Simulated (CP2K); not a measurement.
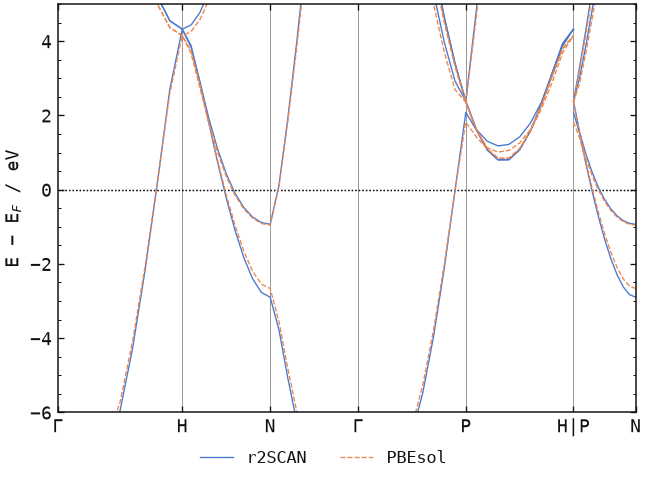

Band structures of bcc Zn, space group Im-3m (No. 229), 1 atom in the primitive cell (cubic a = 3.138 Å), by two methods on the same cell. Each is counted from its own Fermi level.

Q: How do the methods compare?

A: Both give a metal. Levels within 1 eV of the Fermi level in either run differ by 0.05 eV on average and by 0.13 eV at most (between H and N).

Settings. r2SCAN: POTENTIAL_UZH Zn GTH-SCAN-q12; TZVP-MOLOPT-SCAN-GTH basis, no spin polarisation, no spin-orbit coupling, 12×12×12 k mesh, Fermi-Dirac smearing of 0.05 eV (CP2K 2026.2). PBEsol: POTENTIAL_UZH Zn GTH-PBE-q12; TZVP-MOLOPT-PBE-GTH basis, no spin polarisation, no spin-orbit coupling, 12×12×12 k mesh, Fermi-Dirac smearing of 0.05 eV (CP2K).

Bands are joined in order of energy. The cell is at −5 GPa in PBEsol and −7 GPa in r2SCAN. The basis of atomic orbitals isn't converged, which shifts gaps and empty levels. This isn't the form of Zn at room conditions, which is hcp. PBEsol: the potentials were made for another functional.

Wall-clock times: PBEsol band structure, 1.8 min on one thread of Intel Xeon 6975P-C (Granite Rapids); r2SCAN band structure, 4.3 min on one thread of Arm Neoverse V1. Launch command: `OMP_NUM_THREADS=1 cp2k.psmp -i zn_bands.inp -o zn_bands.out`. Each time covers all that its run computed. The hosts were shared, so the times are rough.
